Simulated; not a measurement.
# Charge state −1 of C_Ga in GaN (F-43m), part 2 of 2

How does the lattice of GaN (F-43m) respond to C_Ga at charge −1, and which states lie at the filling edge? The model is a cell of 54 host atoms with 1 Ga taken out and 1 C put in.

Plane-wave PAW DFT, r2SCAN; relaxation and single points of a defect supercell at fixed charge in a uniform background.

So far. Step 2 (Geometry, r2SCAN): Among the atoms that came to bonding distance: N18–C35 1.26 Å (from 1.95).

### 3. Single point

Level of this step: plane-wave PAW DFT, r2SCAN; single point of a charged defect supercell on the structure relaxed with r2SCAN; PAW set soft_1.

This run also reports how far each state near the gap is spread.

Input file qm1.point/input.yaml:

```yaml
crystal:
  checkpoint: "../qm1.relax.run"
  host: checkpoint
total_charge: -1
basis:
  ecutwfc: 500
  xc_grid: 2
hamiltonian:
  xc: r2scan
  pseudopotentials: { kind: paw, paw: { folder: soft_1 } }
kpoints:
  mp_grid: { grid: [2, 2, 2], shift: [0.5, 0.5, 0.5] }
scf:
  occupations: { method: fixed }
  max_iter: 60
output:
  forces: true
  eigenvalues: true
  charged_corrections:
    epsilon: 6.0
    static_epsilon: 10.56
    defect_position: [0.333333, 0.666667, 0.666667]
  eigenstates: { localisation: true }
  populations: true
  band_densities: [{ bands: [v1, v1] }, { bands: [c1, c1] }]
  write_density: true
  write_potential: true
  volumetric_format: npy
  elf: true
checkpoint:
  read: "../qm1.relax.run"
  write: "../qm1.point.run"
  compress: false
  write_wavefunctions: false
  write_every: 100000
```

Started as:

```
$ dft run input.yaml --threads 4 --pin off --max-ram 7536MiB --backend cpu --events-out ev --progress --plain --runs-dir out
```

Numbers of over 12 decimals in the logs are rounded to 6 here.

The program printed:

```text
[...]
crystal.checkpoint: the structure is that of <dir>, a `relax` run, at its step 13: its result, under r2scan at a charge of -1 e; 54 atoms read, 0 with a starting moment; crystal.structure_sha256 for this input is
[...]
Crystal: 54 atoms, lattice volume = 614.353 Å³
Basis set: ecut = 500 eV, 15593 PW (Γ), exchange–correlation on 144×144×144 points (8 copies of the dense FFT grid, shifted against one another)
Bands: 293, of which v1, the nominal top of the filled ones, is band 239 counted from 1 (238 counted from 0)
Symmetry: 1 space group operations
[...]
k-points: 4 of 8 (time reversal used)
[...]
Stability of the state it starts from, as read at its close in the unpolarized treatment: not read negative (Ritz values of 1 − χ₀K, real part plus size of imaginary part, from 1.0 to 2.2, by its mixing steps under no symmetry)
[...]
SCF iter   1: F=—  HF=-109204.402974 eV  |F-HF|=—  |Δ(HF+E_count)|=         —  Δρ=1.17e-6  dr2=7.11e-9  dr2_τ=9.30e-10  ethr=4.70e-12  ⟨swp⟩=3.0  Hψ=2882  notcnv=0
[...]
SCF iter   2: F=-109204.402974 eV  HF=-109204.402974 eV  |F-HF|=2.65e-9  |Δ(HF+E_count)|=   4.16e-9  Δρ=7.76e-7  dr2=3.23e-9  dr2_τ=8.55e-11  ethr=1.49e-12  ⟨swp⟩=6.0  Hψ=5868  notcnv=0
SCF 1 converged in 2 iterations: F = -109204.402974 eV  dr2 = 3.23e-9
[...]
SCF converged after 2 iterations
Free energy (F): -109204.402974 eV
[...]
Internal energy: -109204.402974 eV  (E = F + TS)
E sigma→0 (E₀):  -109204.402974 eV
Fermi energy:    11.001164 eV
[...]
--- Forces (eV/Å), atoms counted from 1 ---
  atom   1  Ga     0.00073025     0.00080432    -0.00025724
  atom   2  N     -0.00054229     0.00047884     0.00010810
  [... 15 atoms left out ...]
  atom  18  N     -0.01634876     0.01139114     0.01520381
  [... 2 atoms left out ...]
  atom  21  Ga     0.00119890    -0.00161471     0.00176280
  [... 1 atom left out ...]
  atom  23  Ga     0.00418125    -0.00383237     0.00324190
  [... 6 atoms left out ...]
  atom  30  N      0.00420620    -0.00519971     0.00126516
  [... 3 atoms left out ...]
  atom  34  N      0.00561993     0.00068813    -0.00339884
  atom  35  C      0.01957569    -0.01411213    -0.01815225
  atom  36  N     -0.00216141    -0.00526962    -0.00576001
  [... 10 atoms left out ...]
  atom  47  Ga    -0.00337867     0.00299105     0.00260133
  [... 3 atoms left out ...]
  atom  51  Ga    -0.00459692     0.00183491     0.00418206
  [... 1 atom left out ...]
  atom  53  Ga    -0.00333688     0.00299388     0.00287720
  [... 1 atom left out ...]
  max |Σ_I F_I| component: 6.13e-3 eV/Å
--- Charged-cell corrections in eV (Makov–Payne, q = -1.000 e, ε = 6.000 of the electrons, 10.560 with the ions) ---
[...]
E_corr1          = +0.407697  (monopole, q²α_M/2εL)
  F Makov-Payne    = n/a  (the rows are of the electrons' constant alone; dft place-levels tells what screens the charge)
[...]
--- Band table (eV) ---
[...]
[... further k-points left out ...]
--- Löwdin populations: 54 sites ---
  site symbol       q [e]
     0     Ga     12.1735
     1      N      5.8137
  [... 15 atoms left out ...]
    17      N      5.4507
  [... 2 atoms left out ...]
    20     Ga     12.1781
  [... 1 atom left out ...]
    22     Ga     12.1783
  [... 6 atoms left out ...]
    29      N      5.8077
  [... 3 atoms left out ...]
    33      N      5.8079
    34      C      3.8716
    35      N      5.8046
  [... 10 atoms left out ...]
    46     Ga     12.1779
  [... 3 atoms left out ...]
    50     Ga     12.1779
  [... 1 atom left out ...]
    52     Ga     12.1774
  [... 1 atom left out ...]
  spilling = 0.001885 (of n_electrons = 478.000000)
--- Band densities, each state counted as filled ---
  window                                       electrons  max residual (eV)  cut levels
  bands: [v1, v1]                               2.000000             2.6e-9           0
  bands: [c1, c1]                               2.000000             2.1e-5           0
```

Wall time 56 s (4 threads of Arm Neoverse V1, shared host); peak memory 4.2 GiB.

States next to the filling edge at the first k-point, on the run's own zero (eigenstates.tsv). The participation number counts the atoms that a state is spread over, of 54; bands count from 0.

```tsv
spin	band	energy (eV)	occupation	participation	largest share on	share
both	233	8.650	2.00	26.4	N30	0.07
both	234	8.946	2.00	24.2	N36	0.08
both	235	9.006	2.00	32.1	N36	0.06
both	236	9.422	2.00	6.3	N36	0.35
both	237	9.930	2.00	5.7	N30	0.28
both	238	10.763	2.00	7.2	C35	0.22
both	239	12.138	0.00	51.5	N10	0.03
both	240	12.702	0.00	5.0	C35	0.42
both	241	12.820	0.00	5.0	C35	0.42
both	242	13.705	0.00	46.8	Ga17	0.04
both	243	13.860	0.00	47.8	Ga9	0.03
```

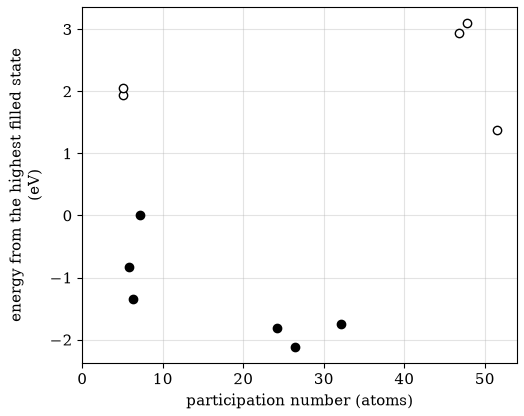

States next to the filling edge at the first k-point: energy against spread. Filled marks are occupied, open marks empty.

Under r2SCAN at the first k-point of a 2×2×2 shifted mesh, the highest filled state is spread over 7 of 54 atoms, and the lowest empty one, 1.38 eV above it, is spread over 51 of 54 atoms.

Valence electrons by atom (Löwdin), nearest atoms first, with the excess over far atoms of the same element, which can also hold differences between inequivalent host sites (the log counts sites from 0):

```tsv
atom	distance from the centre (Å)	electrons	excess
C35	0.68	3.872	-
N18	1.95	5.451	-0.367
N36	2.11	5.805	-0.013
N34	2.13	5.808	-0.010
N30	2.14	5.808	-0.010
Ga53	3.13	12.177	0.002
Ga51	3.13	12.178	0.002
Ga47	3.14	12.178	0.002
```

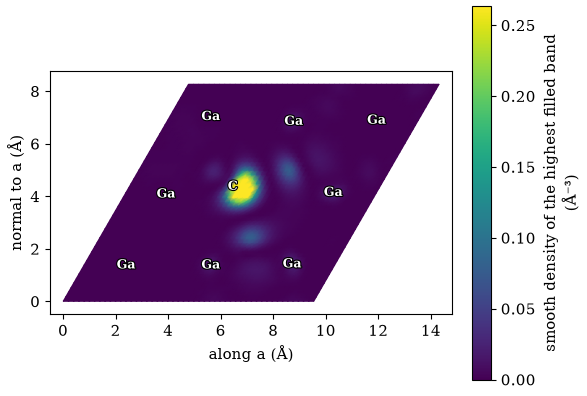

Smooth density of the highest filled band in the ac plane at fractional y = 0.667, through the centre, with atoms of Ga and C within 0.45 Å of it.

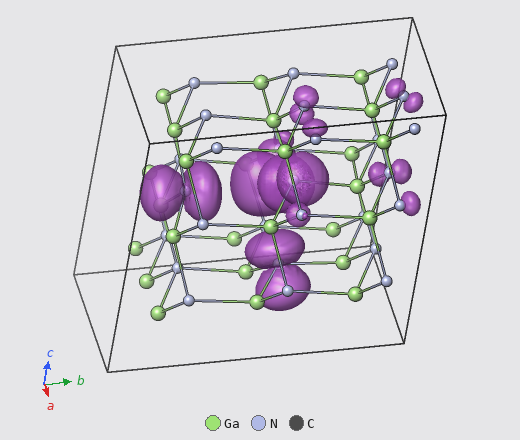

Surface of smooth density of the highest filled band = 0.023 Å⁻³, which holds about 70 % of the integral of its size.

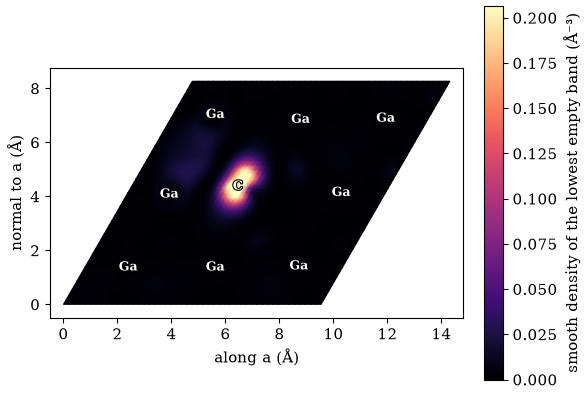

Smooth density of the lowest empty band in the ac plane at fractional y = 0.667, through the centre, with atoms of Ga and C within 0.45 Å of it.

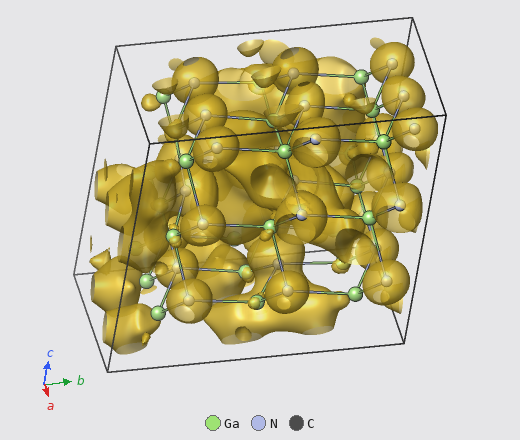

Surface of smooth density of the lowest empty band = 0.003 Å⁻³, which holds about 70 % of the integral of its size.

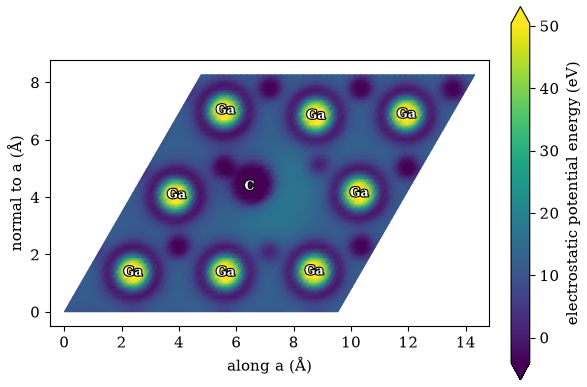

Electrostatic potential energy in the ac plane at fractional y = 0.667, through the centre, with atoms of Ga and C within 0.45 Å of it. With pseudopotentials it is smooth inside the atoms' cores, unlike the true potential.

From the caveats of place-levels on the r2SCAN run of this state at a 2×2×2 shifted mesh, each cut to its opening words:

- charge −1: its alignment with the host at atomic sites is doubtful: the mean over the far sites moves by +0.2298 eV from their farther parts to their nearer, more than [...]

### 4. What came out

```json
{
  "charge": "−1",
  "total moment": "none, the run has no spin polarisation",
  "energy gained in the first finished relaxation of this state as set up": "2.15 eV, from the randomly displaced start",
  "largest displacement from the ideal sites": "0.69 Å",
  "neighbours of C35": "N 1.26, N 2.44, N 2.44, N 2.44, Ga 2.75, Ga 2.76, Ga 2.76 Å",
  "move of C35 off its site": "0.69 Å",
  "highest filled state at the first k-point": "spread over 7 of 54 atoms",
  "lowest empty state at the first k-point": "1.38 eV above it, spread over 51 of 54 atoms"
}
```

At charge −1 the cell relaxes by 2.15 eV from its start (a figure that depends in part on that start) in its first finished relaxation; after the last one (r2SCAN) atoms stand up to 0.69 Å from the ideal sites; at the first k-point the highest filled state is spread over 7 of 54 atoms and the lowest empty one lies 1.38 eV above it. place-levels (r2SCAN) holds charge −1 at 0 μB, and puts (0/−1) at 3.97 eV (with band filling) above the valence top, with a gap of 2.17 eV. The energy fell by 2.148 eV from the randomly displaced start; against the sites as typed, C35 ends farthest off, by 0.69 Å, once the mean shift is taken out. C35 ends 0.68 Å from where it was put, so the defect's name tells the start alone. Against a neutral run at the same places, place-levels reads the difference in charge as narrow (0.99 Å where it is widest against the cell, wide from 1.35 Å); the carrier so read can be that of either run. What this leaves open: r2SCAN makes the gap too small and tends to spread out bound carriers.

[Logs are printed without paths, hosts, clocks, repeated set-up lines and the standing remarks that a program may print on its own settings, such as how far it seeks lower states.]

[Hosts, paths, dates, database ids (printed as entryN), source tags and the programs' standing remarks are cut or masked in the printed files.]

[A defect's name tells the site on which it was built; relaxed atoms can leave that site.]

[For some hosts the program warned that the k-mesh of the response run may be too coarse for force constants and the static dielectric constant; such warnings are not shown here.]
